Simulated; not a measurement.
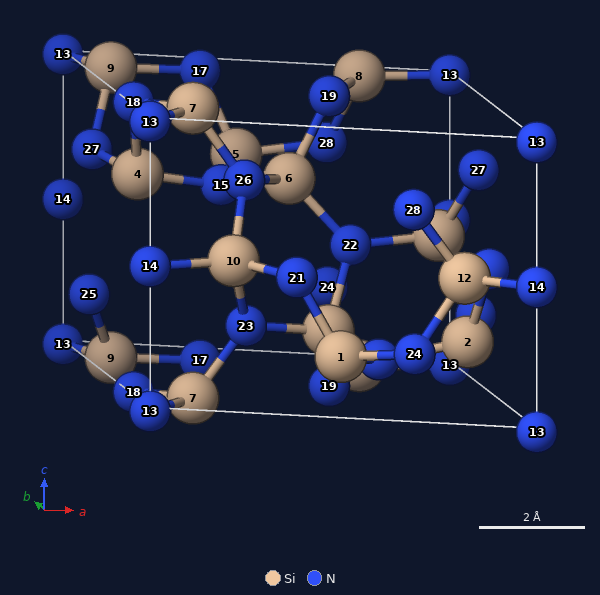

Figure 1. The structure as given in the input (ball-and-stick view of the cell of the calculation, seen slightly off an axis; atoms are numbered from 1 in the order of the input). An atom can appear more than once, as a periodic image. Near neighbours in the periodic cell (some may lie outside the picture): Si has 4 N at 1.73 to 1.75 Å; N has 3 Si at 1.73 to 1.75 Å.

Field-gradient calculation, with input and output: Si3N4

- system: Si3N4 (28 atoms in the cell)
- method: DFT PBEsol, scalar-relativistic, plane waves, PAW, no spin polarisation

The structure derives from an entry of the Crystallography Open Database. Figures and captions count atoms from 1; the log counts them from 0 in places.

**Input file**
```yaml
crystal:
  lattice:
    - [7.7711806329, 0.0, 0.0]
    - [-3.8855903164, 6.7300398455, 0.0]
    - [0.0, 0.0, 5.633559974]
  atoms:
    - { symbol: Si, position: [0.5117383763, 0.0825026609, 0.192867348] }
    - { symbol: Si, position: [0.9174973391, 0.4292357155, 0.192867348] }
    - { symbol: Si, position: [0.5707642845, 0.4882616237, 0.192867348] }
    - { symbol: Si, position: [0.0825026609, 0.5117383763, 0.692867348] }
    - { symbol: Si, position: [0.4292357155, 0.9174973391, 0.692867348] }
    - { symbol: Si, position: [0.4882616237, 0.5707642845, 0.692867348] }
    - { symbol: Si, position: [0.1675223738, 0.2534385936, 0.9854706869] }
    - { symbol: Si, position: [0.7465614064, 0.9140837803, 0.9854706869] }
    - { symbol: Si, position: [0.0859162197, 0.8324776262, 0.9854706869] }
    - { symbol: Si, position: [0.2534385936, 0.1675223738, 0.4854706869] }
    - { symbol: Si, position: [0.9140837803, 0.7465614064, 0.4854706869] }
    - { symbol: Si, position: [0.8324776262, 0.0859162197, 0.4854706869] }
    - { symbol: "N", position: [0.0, 0.0, 0.9862726647] }
    - { symbol: "N", position: [0.0, 0.0, 0.4862726647] }
    - { symbol: "N", position: [0.3333333333, 0.6666666667, 0.636364191] }
    - { symbol: "N", position: [0.6666666667, 0.3333333333, 0.136364191] }
    - { symbol: "N", position: [0.3442398911, 0.9547345257, 0.965588119] }
    - { symbol: "N", position: [0.0452654743, 0.3895053653, 0.965588119] }
    - { symbol: "N", position: [0.6104946347, 0.6557601089, 0.965588119] }
    - { symbol: "N", position: [0.9547345257, 0.3442398911, 0.465588119] }
    - { symbol: "N", position: [0.3895053653, 0.0452654743, 0.465588119] }
    - { symbol: "N", position: [0.6557601089, 0.6104946347, 0.465588119] }
    - { symbol: "N", position: [0.3190674065, 0.3151282722, 0.2317948942] }
    - { symbol: "N", position: [0.6848717278, 1.0039391343, 0.2317948942] }
    - { symbol: "N", position: [-0.0039391343, 0.6809325935, 0.2317948942] }
    - { symbol: "N", position: [0.3151282722, 0.3190674065, 0.7317948942] }
    - { symbol: "N", position: [1.0039391343, 0.6848717278, 0.7317948942] }
    - { symbol: "N", position: [0.6809325935, -0.0039391343, 0.7317948942] }
basis:
  ecutwfc: 420
kpoints:
  mp_grid: { grid: [6, 6, 4] }
hamiltonian:
  xc: pbesol
scf:
  occupations: { method: fixed }
output:
  forces: true
  stress: true
  eigenvalues: true
  efg: {}
  polarization: {}
checkpoint:
  read: start.run
  write: ck
  compress: false
  write_wavefunctions: false
  write_every: 100000
```

Command:
```bash
dft run input.yaml --threads 8 --pin off --max-ram 22528MiB --backend cpu --events-out ev --progress --plain --runs-dir out
```

**Output**
```
Engine: dft, x86_64-unknown-linux-gnu
Pseudopotentials: kind: paw
Pseudopotential: Si, paw, valence charge 4, recommended cutoff 420 eV (normal), Si.paw
Pseudopotential: N, paw, valence charge 5, recommended cutoff 420 eV (normal), N.paw
Functional definition: PBEsol
  exchange = pbesol_x
  correlation = pbesol_c
Crystal: 28 atoms, lattice volume = 294.637 Å³
Basis set: ecut = 420 eV, 5701 PW (Γ), exchange–correlation on 108×108×80 points (8 copies of the dense FFT grid, shifted against one another)
Bands: 92, of which v1, the nominal top of the filled ones, is band 64 counted from 1 (63 counted from 0)
Symmetry: 6 space group operations
Space group: P31c (ITA 159), of the structure as read, at distance tolerance 6.7e-5 Å
k-points: 24 of 144 (time reversal used)
Non-local potential: Si, projectors of the file, l = 0: 2, l = 1: 2, l = 2: 2
Non-local potential: N, projectors of the file, l = 0: 2, l = 1: 2, l = 2: 1
PAW form: soft (Blöchl's): semilocal exchange-correlation on the pseudo side does not see the compensation charge
PAW frozen core: Si, regenerated for the run's functional, and the local potential with it (the file was generated under x = pbe(κ = 0.804, μ = 0.2195149727645171), c = pbe(β = 0.06672455060314922))
PAW frozen core: N, regenerated for the run's functional, and the local potential with it (the file was generated under x = pbe(κ = 0.804, μ = 0.2195149727645171), c = pbe(β = 0.06672455060314922))
PAW one-centre angular grid: Si, 110 points (default); XC on 64 Gauss nodes
PAW one-centre angular grid: N, 110 points (default); XC on 64 Gauss nodes
Initial density: read from a saved state, or passed on in memory by an earlier SCF of this step, an earlier step, the calling program or the single point that the run made first
Initial wavefunctions: pseudopotential atomic-orbital guess
Functional: x = pbesol(κ = 0.804, μ = 0.12345679012345678), c = pbesol(β = 0.046)
iter 1 solved again at ethr=8.10e-8 eV; its pass at ethr=3.10e-3 eV (dr2=1.04e-4 eV) is discarded
SCF iter   1: F=—  HF=-13547.598485 eV  |F-HF|=—  |Δ(HF+E_count)|=         —  Δρ=4.78e-7  dr2=6.92e-10  ethr=8.10e-8  ⟨swp⟩=4.0  Hψ=15029  notcnv=0  defer=623
eigensolver tolerance schedule: the retry pair's looser diagonalisation over-reported the residual by 149696.19 of it (diagonalisation noise at an unbounded share of the residual, at the tolerance the schedule requests for it); recorded, not acted on — ethr = c·dr2/N_el stays at c = 1.0e-1
preconditioner: auto → Resta (q_TF=auto, 2.374 Å⁻¹)  ε∞=4.0  [insulator: Δε(μ)=4.553 eV  Ē_g=14.212 eV  n_scr=58 (ndim 8)  ℏωp=24.5 eV  f_vac=0.029  ε∞_Penn≈4.0]
SCF iter   2: F=—  HF=-13547.598357 eV  |F-HF|=—  |Δ(HF+E_count)|=   1.28e-4  Δρ=2.45e-7  dr2=1.55e-10  ethr=1.00e-12  ⟨swp⟩=19.0  Hψ=16255  notcnv=0
SCF iter   3: F=-13547.598357 eV  HF=-13547.598357 eV  |F-HF|=4.37e-11  |Δ(HF+E_count)|=  2.36e-11  Δρ=1.58e-7  dr2=6.89e-11  ethr=1.00e-12  ⟨swp⟩=1.0  Hψ=3980  notcnv=0
SCF 1 converged in 3 iterations: F = -13547.598357 eV  dr2 = 6.89e-11
  greatest PAW one-centre occupation: 0.791 electrons in one spin orbital (limit 2), on the N atom at site 14 (counted from 0), in its partial waves of l = 0
NSCF: frozen V_eff on 26 k-points
SCF converged after 3 iterations
Free energy (F): -13547.598357 eV
Harris-Foulkes:  -13547.598357 eV  (|F-HF|=4.37e-11)
Internal energy: -13547.598357 eV  (E = F + TS)
E sigma→0 (E₀):  -13547.598357 eV
Fermi energy:    7.828106 eV
--- Per-component energies (eV) ---
  E_band       = 93.214515
  E_kinetic    = 2691.911105
  E_local      = -4288.387589  (includes V_loc(G=0)·N_el)
  E_nonlocal   = 1023.517916
  E_hartree    = 1415.591042
  E_xc         = -1636.913276
  E_vxc        = -1816.036643  (∫ρ·V_xc dr)
  E_paw        = -7957.912252  (= ΣΔE_a)
  E_vpaw       = -348.973640  (= ΣTr[D̂ρ^β])
  E_aug_tail   = 0.001615  (compensation charges beyond the density's cutoff)
  E_ewald      = -4796.235226
  E_core_change = 0.828309  (= ΣΔE_core)
  E_smearing   = -0.000000  (= −TS)
  E_closure    = 0.000000  (closes the sum)
  Σ components = -13547.598357   (vs F -13547.598357, Δ=0.00e0)
--- Forces (eV/Å), atoms counted from 1 ---
  atom   1  Si    -0.00013978    -0.00010733    -0.00006591
  atom   2  Si     0.00016284    -0.00006739    -0.00006591
  atom   3  Si    -0.00002306     0.00017472    -0.00006591
  atom   4  Si    -0.00002306    -0.00017472    -0.00006591
  atom   5  Si    -0.00013978     0.00010733    -0.00006591
  atom   6  Si     0.00016284     0.00006739    -0.00006591
  atom   7  Si     0.00010068     0.00060229     0.00010302
  atom   8  Si    -0.00057193    -0.00021396     0.00010302
  atom   9  Si     0.00047126    -0.00038833     0.00010302
  atom  10  Si     0.00047126     0.00038833     0.00010302
  atom  11  Si     0.00010068    -0.00060229     0.00010302
  atom  12  Si    -0.00057193     0.00021396     0.00010302
  atom  13  N      0.00000000    -0.00000000     0.00004413
  atom  14  N      0.00000000     0.00000000     0.00004413
  atom  15  N      0.00000000    -0.00000000     0.00000461
  atom  16  N     -0.00000000    -0.00000000     0.00000461
  atom  17  N      0.00009577     0.00005646     0.00012407
  atom  18  N     -0.00009678     0.00005471     0.00012407
  atom  19  N      0.00000101    -0.00011116     0.00012407
  atom  20  N      0.00000101     0.00011116     0.00012407
  atom  21  N      0.00009577    -0.00005646     0.00012407
  atom  22  N     -0.00009678    -0.00005471     0.00012407
  atom  23  N     -0.00017619    -0.00010398    -0.00017734
  atom  24  N      0.00017815    -0.00010060    -0.00017734
  atom  25  N     -0.00000195     0.00020458    -0.00017734
  atom  26  N     -0.00000195    -0.00020458    -0.00017734
  atom  27  N     -0.00017619     0.00010398    -0.00017734
  atom  28  N      0.00017815     0.00010060    -0.00017734
  max |Σ_I F_I| component: 5.09e-7 eV/Å
--- Stress (GPa, compression-positive) ---
        0.001392      -0.000000       0.000000
       -0.000000       0.001392       0.000000
        0.000000       0.000000      -0.007657
  P = ⅓ Tr σ = -0.0016 GPa (-0.016 kbar)
--- PAW observables at the nuclei: V_zz in 10²¹ V/m², potentials from the cell's mean, atoms counted from 1 ---
  atom   1  Si V_zz =    -1.571133   η = 0.9812   by run symmetry: allowed
            electrostatic potential = -1359.688554 V   contact ρ = none
  atom   2  Si V_zz =    -1.571133   η = 0.9812   by run symmetry: allowed
            electrostatic potential = -1359.688554 V   contact ρ = none
  atom   3  Si V_zz =    -1.571133   η = 0.9812   by run symmetry: allowed
            electrostatic potential = -1359.688554 V   contact ρ = none
  atom   4  Si V_zz =    -1.571133   η = 0.9812   by run symmetry: allowed
            electrostatic potential = -1359.688554 V   contact ρ = none
  atom   5  Si V_zz =    -1.571133   η = 0.9812   by run symmetry: allowed
            electrostatic potential = -1359.688554 V   contact ρ = none
  atom   6  Si V_zz =    -1.571133   η = 0.9812   by run symmetry: allowed
            electrostatic potential = -1359.688554 V   contact ρ = none
  atom   7  Si V_zz =    +0.874535   η = 0.7099   by run symmetry: allowed
            electrostatic potential = -1359.649180 V   contact ρ = none
  atom   8  Si V_zz =    +0.874535   η = 0.7099   by run symmetry: allowed
            electrostatic potential = -1359.649180 V   contact ρ = none
  atom   9  Si V_zz =    +0.874535   η = 0.7099   by run symmetry: allowed
            electrostatic potential = -1359.649180 V   contact ρ = none
  atom  10  Si V_zz =    +0.874535   η = 0.7099   by run symmetry: allowed
            electrostatic potential = -1359.649180 V   contact ρ = none
  atom  11  Si V_zz =    +0.874535   η = 0.7099   by run symmetry: allowed
            electrostatic potential = -1359.649180 V   contact ρ = none
  atom  12  Si V_zz =    +0.874535   η = 0.7099   by run symmetry: allowed
            electrostatic potential = -1359.649180 V   contact ρ = none
  atom  13  N  V_zz =    -5.313719   η = 0.0000   by run symmetry: allowed
            electrostatic potential = -515.506187 V   contact ρ = none
  atom  14  N  V_zz =    -5.313719   η = 0.0000   by run symmetry: allowed
            electrostatic potential = -515.506187 V   contact ρ = none
  atom  15  N  V_zz =    -3.617757   η = 0.0000   by run symmetry: allowed
            electrostatic potential = -515.918249 V   contact ρ = none
  atom  16  N  V_zz =    -3.617757   η = 0.0000   by run symmetry: allowed
            electrostatic potential = -515.918249 V   contact ρ = none
  atom  17  N  V_zz =    -4.382694   η = 0.1151   by run symmetry: allowed
            electrostatic potential = -515.397511 V   contact ρ = none
  atom  18  N  V_zz =    -4.382694   η = 0.1151   by run symmetry: allowed
            electrostatic potential = -515.397511 V   contact ρ = none
  atom  19  N  V_zz =    -4.382694   η = 0.1151   by run symmetry: allowed
            electrostatic potential = -515.397511 V   contact ρ = none
  atom  20  N  V_zz =    -4.382694   η = 0.1151   by run symmetry: allowed
            electrostatic potential = -515.397511 V   contact ρ = none
  atom  21  N  V_zz =    -4.382694   η = 0.1151   by run symmetry: allowed
            electrostatic potential = -515.397511 V   contact ρ = none
  atom  22  N  V_zz =    -4.382694   η = 0.1151   by run symmetry: allowed
            electrostatic potential = -515.397511 V   contact ρ = none
  atom  23  N  V_zz =    -4.248822   η = 0.1133   by run symmetry: allowed
            electrostatic potential = -515.500968 V   contact ρ = none
  atom  24  N  V_zz =    -4.248822   η = 0.1133   by run symmetry: allowed
            electrostatic potential = -515.500968 V   contact ρ = none
  atom  25  N  V_zz =    -4.248822   η = 0.1133   by run symmetry: allowed
            electrostatic potential = -515.500968 V   contact ρ = none
  atom  26  N  V_zz =    -4.248822   η = 0.1133   by run symmetry: allowed
            electrostatic potential = -515.500968 V   contact ρ = none
  atom  27  N  V_zz =    -4.248822   η = 0.1133   by run symmetry: allowed
            electrostatic potential = -515.500968 V   contact ρ = none
  atom  28  N  V_zz =    -4.248822   η = 0.1133   by run symmetry: allowed
            electrostatic potential = -515.500968 V   contact ρ = none
--- Band table (eV; the first three rows and the last of 24) ---
  k-point 0: bands = ["-10.1986", "-8.6106", "-8.6106", "-8.1527", "-8.1527", "-8.1035", "-8.0713", "-7.6896", "-6.8415", "-6.8415", "-6.6576", "-6.6576", "-6.4856", "-6.4510", "-6.3912", "-6.2962", "-1.5684", "-1.5684", "-1.1285", "-1.1285", "0.2184", "0.2184", "0.2307", "0.3220", "0.5605", "0.9013", "0.9013", "1.4852", "1.7523", "1.7523", "1.9384", "2.1866", "2.5156", "2.5156", "2.7151", "2.7151", "3.4744", "3.4744", "3.5272", "3.5272", "3.9849", "3.9849", "4.0116", "4.0265", "4.1970", "4.1970", "4.7492", "4.9937", "4.9937", "5.3586", "5.7624", "5.7624", "5.8448", "6.2117", "6.2588", "6.6066", "6.6066", "6.6174", "6.6174", "7.0829", "7.0829", "7.1285", "7.4442", "7.7663", "12.3806", "12.3806", "12.6709", "13.0776", "13.0776", "13.4702", "13.4702", "13.5242", "13.6912", "13.6912", "14.2710", "14.3185", "14.5393", "14.5393", "15.0182", "15.4258", "15.4731", "15.4909", "15.4909", "15.9237", "15.9237", "16.3348", "16.4579", "16.4579", "16.7386", "16.8439", "17.0340", "17.0340"]
  k-point 1: bands = ["-10.0109", "-8.7075", "-8.4503", "-8.4503", "-8.0432", "-8.0432", "-7.9593", "-7.5167", "-7.1332", "-7.1332", "-6.8895", "-6.8895", "-6.5103", "-6.4461", "-6.3523", "-6.2302", "-1.0450", "-1.0450", "-0.7093", "-0.7093", "0.1335", "0.2524", "0.2524", "0.4106", "0.8035", "0.8035", "1.1204", "1.5610", "1.6767", "1.6767", "1.7942", "2.2847", "2.2847", "2.4320", "2.6136", "2.6136", "3.0405", "3.0405", "3.6071", "3.6071", "3.6523", "3.9385", "3.9385", "4.0855", "4.2898", "4.2898", "4.5658", "4.8070", "4.8070", "5.3067", "5.6576", "5.7625", "5.7625", "6.0699", "6.1699", "6.3851", "6.3851", "6.7099", "6.7099", "6.9403", "6.9403", "7.1461", "7.2129", "7.4611", "12.7451", "12.7451", "13.2978", "13.5284", "13.5284", "13.8483", "13.8483", "14.0138", "14.1333", "14.1333", "14.4901", "14.7590", "14.7953", "14.8302", "14.8302", "15.3858", "15.3858", "15.5617", "15.6590", "15.9255", "15.9255", "15.9987", "15.9987", "16.1061", "16.2146", "16.6921", "16.6921", "16.9411"]
  k-point 2: bands = ["-9.4766", "-9.4766", "-8.0717", "-8.0717", "-8.0717", "-8.0717", "-7.6907", "-7.6907", "-7.3018", "-7.3018", "-7.3018", "-7.3018", "-6.4913", "-6.4913", "-6.2342", "-6.2342", "-0.1267", "-0.1267", "-0.1267", "-0.1267", "0.2185", "0.2185", "0.2185", "0.2185", "0.4833", "0.4833", "1.1477", "1.1477", "1.7711", "1.7711", "1.7711", "1.7711", "2.6703", "2.6703", "2.7867", "2.7867", "2.7867", "2.7867", "3.4962", "3.4962", "3.5118", "3.5118", "3.5118", "3.5118", "4.5647", "4.5647", "4.5647", "4.5647", "4.5930", "4.5930", "5.9154", "5.9154", "5.9884", "5.9884", "5.9884", "5.9884", "6.4626", "6.4626", "6.8345", "6.8345", "6.8345", "6.8345", "7.3144", "7.3144", "13.7107", "13.7107", "13.7107", "13.7107", "14.2904", "14.2904", "14.3294", "14.3294", "14.3294", "14.3294", "14.5571", "14.5571", "15.1060", "15.1060", "15.1427", "15.1427", "15.1427", "15.1427", "15.6428", "15.6428", "15.6428", "15.6428", "16.0428", "16.0428", "16.4352", "16.4352", "16.4352", "16.4352"]
  k-point 23: bands = ["-9.4296", "-9.2962", "-9.2962", "-8.1615", "-8.0430", "-8.0430", "-7.7679", "-7.1569", "-7.1569", "-6.8851", "-6.6940", "-6.6114", "-6.6114", "-6.5248", "-6.4422", "-6.4422", "-1.1908", "-1.1908", "-0.9448", "-0.6089", "-0.6089", "0.0580", "0.4231", "0.4269", "0.4269", "1.1584", "1.1584", "1.4715", "1.6932", "1.7386", "1.7386", "2.4146", "2.4146", "2.9030", "2.9030", "3.2853", "3.2861", "3.4829", "3.4829", "3.6737", "3.8264", "3.8264", "3.8410", "4.1760", "4.1760", "4.2577", "4.6279", "4.6279", "5.0611", "5.2180", "5.2180", "5.6896", "5.7436", "5.7436", "6.1521", "6.3256", "6.3256", "6.7239", "6.7286", "6.7286", "6.7893", "7.2125", "7.2125", "7.3004", "12.8655", "12.8655", "13.1723", "13.2871", "13.4891", "13.4891", "13.9131", "13.9131", "14.1397", "14.2972", "14.2972", "14.7621", "14.7961", "14.7985", "14.7985", "15.3668", "15.3668", "15.4395", "15.5425", "15.6726", "15.6726", "15.9922", "15.9922", "16.4021", "16.4021", "16.7174", "16.9453", "16.9453"]
--- Formal polarisation (Berry phase): one branch of a lattice of values; only differences between neighbouring runs are physical ---
  axis  mesh            electronic          ionic      p = total  spread (rad)  least overlap  resolved gap  δp at fixed H ≤   (phases in cycles; p mod 1; gap in eV; gap and δp judge the states as solved, not the mesh's step, its correction or the SCF's stop)
  b1    6×6×4           0.00000000    59.00000000    59.00000000      0.000000         0.9801        4.6132           9.7e-6
  b2    6×6×4          -0.00000000    59.00000000    59.00000000      0.000000         0.9801        4.6132           9.7e-6
  b3    6×6×4           0.55408940    75.42797179    75.98206119      0.023685         0.9411        4.6132           1.2e-5
  quantum along a1:   0.02637542 e/Å² =    42.258087 µC/cm²
  quantum along a2:   0.02637542 e/Å² =    42.258087 µC/cm²
  quantum along a3:   0.01912033 e/Å² =    30.634144 µC/cm²
  P = (  0.77807499,   1.34766542,   1.45280201) e/Å² = ( 1246.613576,  2159.198051,  2327.645431) µC/cm²  (mod the quanta)
```

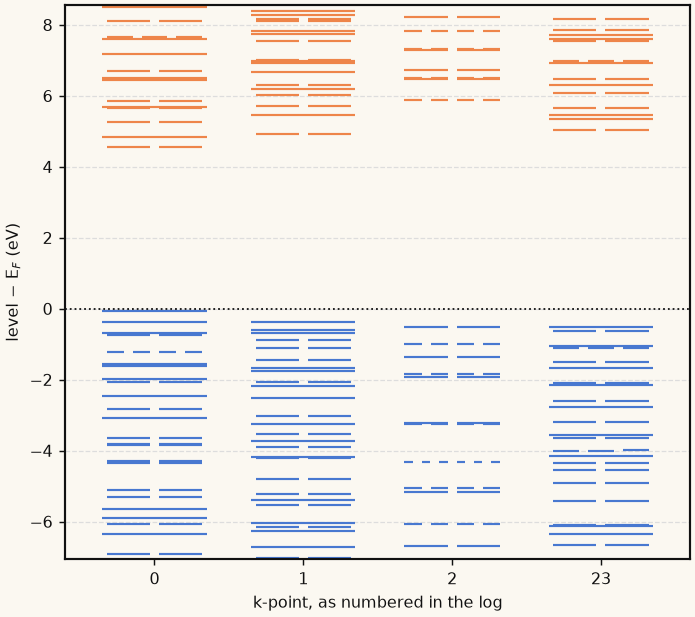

Figure 2. Kohn–Sham levels near the Fermi level (dotted) at the few k-points that the log prints; levels within 0.02 eV of each other stand side by side. Among these points the highest filled and lowest empty levels are 4.61 eV apart; the gap on the full mesh, 4.55 eV, has an edge at a point that isn't printed.

**Results in brief**

- outcome: converged
- space group (tolerance 0.01 Å): P31c (159)
- electrons treated: 128
- free energy: −13547.5984 eV
- Fermi energy: 7.828 eV
- gap on the k-point mesh: 4.55 eV
- pressure: 0.00 GPa
- field gradient V_zz (10²¹ V/m²): Si −1.57, Si −1.57, Si −1.57, Si −1.57, Si −1.57, Si −1.57, Si 0.87, Si 0.87 (the first 8 of 28 sites)
- largest force (length of the vector): 0.001 eV/Å
- hardware: 8 threads of Intel Xeon (Sapphire Rapids), 64 GiB of memory available, shared host
- wall time: 34 s (CPU time 3.4 min)
- peak memory: 1.9 GiB
